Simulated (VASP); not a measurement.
# How SCF threshold and SCF solver change a VASP run on CrCuSe2, part 2 of 3

A convergence test on CrCuSe2: the SCF threshold and SCF solver. The series runs use LDA. The start is a cell from a database of measured crystal structures.

VASP 6.6.1; LDA, spin-polarised from a ferromagnetic start; plane waves and PAW (Cr_pv, Cu, Se).

Still holding for the runs below: The cell holds one magnetic atom, so no antiferromagnetic order fits into it.

So far. Step 5 (SCF threshold: EDIFF = 1E-05): Against the run before the energy stays within 0.01 meV an atom; the pressure moves by +0.03 GPa, after 14 cycles in 69 s.

**6. SCF threshold: EDIFF = 1E-06**

File INCAR:

```
SYSTEM = CrCuSe2
PREC = Accurate
ENCUT = 400
EDIFF = 1E-06
NELM = 100
ISMEAR = -1
SIGMA = 0.05
LREAL = .FALSE.
ALGO = Normal
GGA = CA
NBANDS = 28
ISPIN = 2
MAGMOM = 3 0.6 0 0
LASPH = .TRUE.
LMAXMIX = 4
LORBIT = 11
LWAVE = .FALSE.
LCHARG = .FALSE.
KPAR = 4
ISIF = 2
```

File POSCAR:

```
CrCuSe2
1.0
    1.8380000000      3.1835093843      0.0000000000
   -1.8380000000      3.1835093843      0.0000000000
    0.0000000000     -2.1223395895      6.4566666667
Cr Cu Se
1 1 2
Direct
    0.0000000000      0.0000000000      0.0000000000
    0.1440000000      0.1440000000      0.4320000000
    0.2610000000      0.2610000000      0.7830000000
    0.7390000000      0.7390000000      0.2170000000
```

File KPOINTS:

```
Automatic mesh
0
Gamma
9 9 9
0 0 0
```

PAW data sets: Cr_pv, Cu and Se (PBE family, release 64).

Command:

```
mpirun -np 4 vasp_std
```

Log:

```text
[... set-up lines as in an earlier step ...]
 entering main loop
       N       E                     dE             d eps       ncg     rms          rms(c)
[... 12 cycles as in an earlier step ...]
DAV:  13    -0.245335842059E+02   -0.16964E-04   -0.47080E-05 14212   0.727E-02    0.335E-02
DAV:  14    -0.245335874243E+02   -0.32183E-05   -0.82153E-06 13224   0.446E-02    0.169E-02
DAV:  15    -0.245335874263E+02   -0.19882E-08   -0.30472E-06  9684   0.230E-02
   1 F= -.24533587E+02 E0= -.24530934E+02  d E =-.530743E-02  mag=     2.9781
```

The job ended after 67 s (4 MPI ranks of Intel Xeon Platinum 8488C (Sapphire Rapids), shared host; peak memory 1.2 GiB; 4.4 min of CPU time).

OUTCAR, selected parts (step 6):

```text
  Total       -2.5755684     -2.5755684     -3.3335511      0.0000000     -0.0000000      0.0000000
  in kB      -54.6127032    -54.6127032    -70.6850704      0.0000000     -0.0000000      0.0000000
  external PRESSURE =     -59.9701589 kB  Pullay stress =       0.0000000 kB

 POSITION                                       TOTAL-FORCE (eV/Angst)
 -----------------------------------------------------------------------------------
      0.00000      0.00000      0.00000         0.000000     -0.000000     -0.636890
      0.00000      0.00000      2.78928         0.000000     -0.000000     -0.664487
      0.00000      0.00000      5.05557         0.000000      0.000000      0.849063
      0.00000      4.24468      1.40110         0.000000      0.000000      0.452314
 -----------------------------------------------------------------------------------
    total drift:                               -0.000000     -0.000020     -0.000046

  FREE ENERGIE OF THE ION-ELECTRON SYSTEM (eV)
  ---------------------------------------------------
  free  energy   TOTEN  =       -24.5335874263 eV

  energy  without entropy=      -24.5282799958  energy(sigma->0) =      -24.53093371

[... 3 parts as in an earlier step ...]

[... 1 further part left out ...]
[key lines of the parts left out:]
E-fermi :   5.0913
```

Against the run before the energy stays within 0.01 meV an atom; the pressure moves by -0.01 GPa, after 15 cycles in 67 s.

**7. SCF threshold: EDIFF = 1E-08**

Edit INCAR of step 6 so:

```diff
@@ -3,3 +3,3 @@
 ENCUT = 400
-EDIFF = 1E-06
+EDIFF = 1E-08
 NELM = 100
```

POSCAR is that of step 6.

KPOINTS is that of step 6.

Command:

```
mpirun -np 4 vasp_std
```

Log:

```text
[... set-up lines as in an earlier step ...]
 entering main loop
       N       E                     dE             d eps       ncg     rms          rms(c)
[... 13 cycles as in an earlier step ...]
DAV:  14    -0.245335874264E+02   -0.32204E-05   -0.82368E-06 13768   0.446E-02    0.169E-02
DAV:  15    -0.245335874476E+02   -0.21244E-07   -0.32112E-06 14484   0.229E-02    0.421E-03
DAV:  16    -0.245335876842E+02   -0.23660E-06   -0.27386E-07 14304   0.517E-03    0.220E-03
DAV:  17    -0.245335877075E+02   -0.23316E-07   -0.42869E-08 11844   0.262E-03    0.807E-04
DAV:  18    -0.245335877136E+02   -0.60941E-08   -0.18618E-08  7824   0.186E-03
   1 F= -.24533588E+02 E0= -.24530935E+02  d E =-.530590E-02  mag=     2.9782
```

Run time: 83 s. Hardware: 4 MPI ranks; peak memory 1.2 GiB; 5.4 min of CPU time.

From OUTCAR (step 7):

```text
  Total       -2.5814635     -2.5814635     -3.3386168     -0.0000000     -0.0000000      0.0000000
  in kB      -54.7377021    -54.7377021    -70.7924836     -0.0000000     -0.0000000      0.0000000
  external PRESSURE =     -60.0892960 kB  Pullay stress =       0.0000000 kB

 POSITION                                       TOTAL-FORCE (eV/Angst)
 -----------------------------------------------------------------------------------
      0.00000      0.00000      0.00000         0.000000     -0.000000     -0.637154
      0.00000      0.00000      2.78928         0.000000     -0.000000     -0.664106
      0.00000      0.00000      5.05557         0.000000      0.000000      0.848559
      0.00000      4.24468      1.40110         0.000000      0.000000      0.452701
 -----------------------------------------------------------------------------------
    total drift:                                0.000000     -0.000020      0.000142

  FREE ENERGIE OF THE ION-ELECTRON SYSTEM (eV)
  ---------------------------------------------------
  free  energy   TOTEN  =       -24.5335877136 eV

  energy  without entropy=      -24.5282818103  energy(sigma->0) =      -24.53093476

 magnetization (x)
# of ion       s       p       d       tot
------------------------------------------
    1        0.029   0.028   2.799   2.855
    2        0.006   0.002   0.001   0.009
    3       -0.003  -0.079   0.010  -0.072
    4        0.001  -0.031   0.010  -0.020
--------------------------------------------------
tot          0.032  -0.080   2.821   2.772

[... 2 parts as in an earlier step ...]

[... 1 further part left out ...]
[key lines of the parts left out:]
E-fermi :   5.0914
```

Against the run before the energy stays within 0.01 meV an atom; the pressure moves by -0.01 GPa, after 18 cycles in 83 s.

**8. The SCF threshold series as a table**

This step: convergence of LDA results with the threshold; plane waves and PAW (VASP 6.6.1).

Derived from the runs above.

Differences are taken from the run with EDIFF = 1E-08. Results of the series, by row:

```
      setting     status  energy less the reference (meV/atom)  pressure (GPa)  largest force difference (meV/Å)  moment (μB)  SCF cycles  wall time (s)
 EDIFF = 0.01  converged                              -0.03045          -6.565                              17.2        2.988          10             58
EDIFF = 0.001  converged                               0.01946          -6.476                              22.3        2.981          11             57
EDIFF = 1E-04  converged                               0.00145          -6.021                             1.015        2.978          13             56
EDIFF = 1E-05  converged                              -5.48e-4           -5.99                             1.064        2.978          14             69
EDIFF = 1E-06  converged                               2.62e-4          -5.997                             0.504        2.978          15             67
EDIFF = 1E-08  converged                                     0          -6.009                                 0        2.978          18             83
```

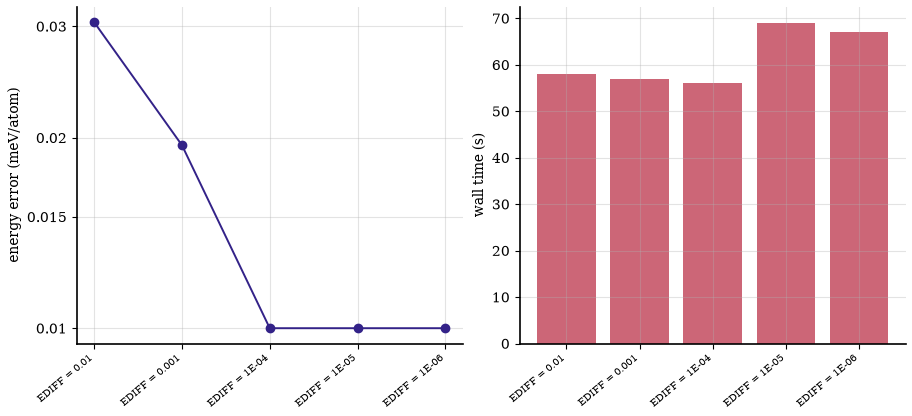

The energy error in size, against the reference run (errors under 0.01 are drawn at 0.01), and the wall time by setting.

**9. SCF solver: ALGO = Normal**

This step: LDA, spin-polarised from a ferromagnetic start; plane waves and PAW (Cr_pv, Cu, Se) (VASP 6.6.1).

All solvers should reach one answer; they differ in cycles and robustness.

Edit INCAR of step 7 so:

```diff
@@ -3,3 +3,3 @@
 ENCUT = 400
-EDIFF = 1E-08
+EDIFF = 1E-06
 NELM = 100
```

POSCAR is that of step 7.

KPOINTS is that of step 7.

Command:

```
mpirun -np 4 vasp_std
```

Log:

```text
[... set-up lines as in an earlier step ...]
 entering main loop
       N       E                     dE             d eps       ncg     rms          rms(c)
[... 15 cycles as in an earlier step ...]
   1 F= -.24533587E+02 E0= -.24530934E+02  d E =-.530743E-02  mag=     2.9781
```

The job ended after 72 s (4 MPI ranks; peak memory 1.2 GiB).

From OUTCAR (step 9):

```text
   NELECT =      35.0000    total number of electrons

 E-fermi :   5.0913

 spin component 1
 k-point     1 :       0.0000    0.0000    0.0000
  band No.  band energies     occupation
    ...
     15       3.5600      1.00000
     16       3.5600      1.00000
     17       4.5935      0.99995
     18       5.0477      0.70522
     19       5.0477      0.70522
     20       6.7370      0.00000
     21       6.7370      0.00000
     22       7.0256      0.00000
     23       9.5617      0.00000
     24      10.6826      0.00000
    ...

 k-point     2 :       0.1111    0.0000    0.0000
  band No.  band energies     occupation
    ...
     15       3.4665      1.00000
     16       3.5519      1.00000
     17       4.5409      0.99998
     18       4.7728      0.99829
     19       5.0618      0.64329
     20       6.0745      0.00000
     21       6.5848      0.00000
     22       7.8661      0.00000
     23      10.2111      0.00000
     24      10.6824      0.00000
    ...

[... 13 parts as in an earlier step ...]

[... 14 further parts left out ...]
```

Numbers from this step:

```yaml
scf_cycles: 15
pressure: -5.997 GPa
```

The series starts at -6.1327 eV an atom and -6.00 GPa, after 15 cycles in 72 s.

**10. SCF solver: ALGO = Fast**

Edit INCAR of step 9 so:

```diff
@@ -8,3 +8,3 @@
 LREAL = .FALSE.
-ALGO = Normal
+ALGO = Fast
 GGA = CA
```

POSCAR is that of step 9.

KPOINTS is that of step 9.

Command:

```
mpirun -np 4 vasp_std
```

Log:

```text
[... set-up lines as in an earlier step ...]
 entering main loop
       N       E                     dE             d eps       ncg     rms          rms(c)
[... 5 cycles as in an earlier step ...]
RMM:   6    -0.261614253436E+02    0.66020E+00   -0.21527E+01 10842   0.484E+01    0.118E+01
RMM:   7    -0.246589234184E+02    0.15025E+01   -0.43032E+00 10651   0.248E+01    0.475E+00
RMM:   8    -0.245417259480E+02    0.11720E+00   -0.52060E-01 12160   0.770E+00    0.274E+00
RMM:   9    -0.245285802794E+02    0.13146E-01   -0.20734E-01 12738   0.346E+00    0.114E+00
[...]
RMM:  18    -0.245335851754E+02   -0.18850E-05   -0.17089E-05 11229   0.121E-02    0.129E-03
RMM:  19    -0.245335862276E+02   -0.10522E-05   -0.97168E-06  9952   0.902E-03    0.784E-04
RMM:  20    -0.245335868069E+02   -0.57927E-06   -0.53610E-06  9178   0.728E-03
   1 F= -.24533587E+02 E0= -.24530934E+02  d E =-.530594E-02  mag=     2.9782
```

Wall time 1.9 min (4 MPI ranks); peak memory 1.2 GiB; 7.4 min of CPU time.

OUTCAR, selected parts (step 10):

```text
  Total       -2.5800075     -2.5800075     -3.3374455     -0.0000000     -0.0000000      0.0000000
  in kB      -54.7068297    -54.7068297    -70.7676487     -0.0000000     -0.0000000      0.0000000
  external PRESSURE =     -60.0604361 kB  Pullay stress =       0.0000000 kB

 POSITION                                       TOTAL-FORCE (eV/Angst)
 -----------------------------------------------------------------------------------
      0.00000      0.00000      0.00000         0.000000     -0.000000     -0.637160
      0.00000      0.00000      2.78928         0.000000     -0.000000     -0.664120
      0.00000      0.00000      5.05557         0.000000      0.000000      0.848599
      0.00000      4.24468      1.40110         0.000000      0.000000      0.452681
 -----------------------------------------------------------------------------------
    total drift:                                0.000000     -0.000020      0.000048

  FREE ENERGIE OF THE ION-ELECTRON SYSTEM (eV)
  ---------------------------------------------------
  free  energy   TOTEN  =       -24.5335868069 eV

  energy  without entropy=      -24.5282808638  energy(sigma->0) =      -24.53093384

[... 3 parts as in an earlier step ...]

[... 1 further part left out ...]
[key lines of the parts left out:]
E-fermi :   5.0914
```

Against the first of the series the energy stays within 0.01 meV an atom; the pressure moves by -0.01 GPa, after 20 cycles in 1.9 min.

**11. SCF solver: ALGO = VeryFast**

Edit INCAR of step 10 so:

```diff
@@ -8,3 +8,3 @@
 LREAL = .FALSE.
-ALGO = Fast
+ALGO = VeryFast
 GGA = CA
```

POSCAR is that of step 10.

KPOINTS is that of step 10.

Command:

```
mpirun -np 4 vasp_std
```

Log:

```text
[... set-up lines as in an earlier step ...]
 entering main loop
       N       E                     dE             d eps       ncg     rms          rms(c)
RMM:   1     0.322929575785E+03    0.32293E+03   -0.10418E+04  4760   0.971E+02
RMM:   2    -0.568676639293E+02   -0.37980E+03   -0.35556E+03  4760   0.292E+02
RMM:   3     0.192234238458E+01    0.58790E+02   -0.31791E+02  4760   0.186E+02
RMM:   4    -0.165741060866E+02   -0.18496E+02   -0.87921E+01  4760   0.117E+02
[...]
RMM:  21    -0.245335830994E+02   -0.12184E-04   -0.13552E-04 14352   0.659E-02    0.214E-02
RMM:  22    -0.245335866415E+02   -0.35422E-05   -0.25261E-05 12787   0.248E-02    0.898E-03
RMM:  23    -0.245335874131E+02   -0.77155E-06   -0.57007E-06 10739   0.154E-02
   1 F= -.24533587E+02 E0= -.24530935E+02  d E =-.530482E-02  mag=     2.9782
```

It took 1.8 min on 4 MPI ranks; peak memory 1.2 GiB.

Parts of OUTCAR (step 11):

```text
  Total       -2.5797066     -2.5797066     -3.3373259      0.0000000     -0.0000000      0.0000000
  in kB      -54.7004502    -54.7004502    -70.7651119      0.0000000     -0.0000000      0.0000000
  external PRESSURE =     -60.0553375 kB  Pullay stress =       0.0000000 kB

 POSITION                                       TOTAL-FORCE (eV/Angst)
 -----------------------------------------------------------------------------------
      0.00000      0.00000      0.00000         0.000000     -0.000000     -0.636973
      0.00000      0.00000      2.78928         0.000000     -0.000000     -0.664210
      0.00000      0.00000      5.05557         0.000000      0.000000      0.848478
      0.00000      4.24468      1.40110         0.000000      0.000000      0.452706
 -----------------------------------------------------------------------------------
    total drift:                                0.000000     -0.000020     -0.000434

  FREE ENERGIE OF THE ION-ELECTRON SYSTEM (eV)
  ---------------------------------------------------
  free  energy   TOTEN  =       -24.5335874131 eV

  energy  without entropy=      -24.5282825944  energy(sigma->0) =      -24.53093500

[... 3 parts as in an earlier step ...]

[... 1 further part left out ...]
[key lines of the parts left out:]
E-fermi :   5.0913
```

Against the first of the series the energy stays within 0.01 meV an atom; the pressure moves by -0.01 GPa, after 23 cycles in 1.8 min.

**12. SCF solver: ALGO = All**

Edit INCAR of step 11 so:

```diff
@@ -8,3 +8,3 @@
 LREAL = .FALSE.
-ALGO = VeryFast
+ALGO = All
 GGA = CA
```

POSCAR is that of step 11.

KPOINTS is that of step 11.

Command:

```
mpirun -np 4 vasp_std
```

Log:

```text
[... set-up lines as in an earlier step ...]
 entering main loop
       N       E                     dE             d eps       ncg     rms           ort
DAV:   1     0.242032780479E+03    0.24203E+03   -0.15475E+04  2380   0.130E+03
DAV:   2    -0.764237350026E+01   -0.24968E+03   -0.23525E+03  2380   0.299E+02
DAV:   3    -0.261832913789E+02   -0.18541E+02   -0.17747E+02  2380   0.891E+01
DAV:   4    -0.267941588696E+02   -0.61087E+00   -0.60798E+00  2380   0.159E+01
DAV:   5    -0.268216269567E+02   -0.27468E-01   -0.27452E-01  2380   0.350E+00
SDA:   6    -0.139569678071E+02    0.12865E+02   -0.27452E-01  2380   0.115E+03   0.000E+00
 gam= 0.000 g(H,U,f)=  0.740E+02 0.387E+02 0.192E+01 ort(H,U,f) = 0.000E+00 0.000E+00 0.000E+00
 gam= 0.000 trial= 0.400  step=  0.1542 mean=  0.4000
CGA:   7    -0.218504818002E+02   -0.78935E+01   -0.88321E+01  2380   0.200E+02  -0.844E+01
 gam= 0.175 g(H,U,f)=  0.114E+02 0.846E+01 0.171E+00 ort(H,U,f) =-0.184E+02 0.962E+01 0.389E+00
 gam= 0.175 trial= 0.375  step=  0.1451 mean=  0.3754
[...]
gam= 0.405 trial= 0.338  step=  0.5289 mean=  0.3382
CGA:  27    -0.245335797871E+02   -0.48294E-05   -0.48155E-05  2380   0.179E-04   0.182E-06
 gam= 0.989 g(H,U,f)=  0.147E-04 0.314E-05 0.917E-07 ort(H,U,f) =-0.547E-06 0.619E-06 0.110E-06
 gam= 0.989 trial= 0.357  step=  0.3192 mean=  0.3572
CGA:  28    -0.245335826770E+02   -0.28899E-05   -0.28926E-05  2380   0.105E-04   0.169E-06
 gam= 0.584 g(H,U,f)=  0.555E-05 0.477E-05 0.171E-06 ort(H,U,f) = 0.228E-05-0.216E-05 0.414E-07
 gam= 0.584 trial= 0.353  step=  0.3863 mean=  0.3534
CGA:  29    -0.245335847241E+02   -0.20471E-05   -0.20451E-05  2380   0.486E-05   0.110E-06
 gam= 0.464 g(H,U,f)=  0.366E-05 0.118E-05 0.312E-07 ort(H,U,f) = 0.542E-06-0.463E-06 0.308E-07
 gam= 0.464 trial= 0.357  step=  0.4684 mean=  0.3567
CGA:  30    -0.245335858778E+02   -0.11537E-05   -0.11508E-05  2380   0.453E-05   0.411E-07
 gam= 0.933 g(H,U,f)=  0.298E-05 0.151E-05 0.410E-07 ort(H,U,f) =-0.202E-06 0.235E-06 0.858E-08
 gam= 0.933 trial= 0.368  step=  0.2982 mean=  0.3679
CGA:  31    -0.245335865587E+02   -0.68092E-06   -0.68181E-06  2380   0.201E-05   0.222E-07
 gam= 0.444 g(H,U,f)=  0.116E-05 0.824E-06 0.328E-07 ort(H,U,f) = 0.392E-06-0.338E-06-0.321E-07
 gam= 0.444 trial= 0.361  step=  0.5249 mean=  0.3609
 final diagonalization occupied
   1 F= -.24533587E+02 E0= -.24530931E+02  d E =-.531104E-02  mag=     2.9782
```

The job ended after 1.9 min (4 MPI ranks; peak memory 2 GiB; 7.7 min of CPU time).

Parts of OUTCAR (step 12):

```text
  Total       -2.5680741     -2.5680741     -3.3251201      0.0000000     -0.0000000      0.0000000
  in kB      -54.4537916    -54.4537916    -70.5062986      0.0000000     -0.0000000      0.0000000
  external PRESSURE =     -59.8046273 kB  Pullay stress =       0.0000000 kB

 POSITION                                       TOTAL-FORCE (eV/Angst)
 -----------------------------------------------------------------------------------
      0.00000      0.00000      0.00000         0.000000     -0.000000     -0.636565
      0.00000      0.00000      2.78928         0.000000     -0.000000     -0.665032
      0.00000      0.00000      5.05557         0.000000      0.000000      0.847864
      0.00000      4.24468      1.40110         0.000000      0.000000      0.453733
 -----------------------------------------------------------------------------------
    total drift:                                0.000000     -0.000020     -0.000828

  FREE ENERGIE OF THE ION-ELECTRON SYSTEM (eV)
  ---------------------------------------------------
  free  energy   TOTEN  =       -24.5335865587 eV

  energy  without entropy=      -24.5282755183  energy(sigma->0) =      -24.53093104

 magnetization (x)
# of ion       s       p       d       tot
------------------------------------------
    1        0.029   0.028   2.799   2.855
    2        0.006   0.002   0.001   0.009
    3       -0.003  -0.079   0.010  -0.072
    4        0.001  -0.031   0.010  -0.020
--------------------------------------------------
tot          0.032  -0.081   2.821   2.772

[... 2 parts as in an earlier step ...]

[... 1 further part left out ...]
[key lines of the parts left out:]
E-fermi :   5.0912
```

Against the first of the series the energy stays within 0.01 meV an atom; the pressure moves by +0.02 GPa, after 31 cycles in 1.9 min.

(Part 2 of 3 ends here.)

[Lines on the potential files, build, host, timing and source positions are cut from VASP's logs without a mark.]

[Logs are printed without paths, hosts, clocks, repeated set-up lines and the standing remarks that a program may print on its own settings, such as how far it seeks lower states.]

[Hosts, paths, dates, database ids (printed as entryN), source tags and the programs' standing remarks are cut or masked in the printed files.]

[A measured line is paired with the nearest computed mode of its activity, which favours agreement.]

[In band tables of VASP the shares of atoms and orbitals are scaled to a sum of 1 inside the atoms' spheres.]
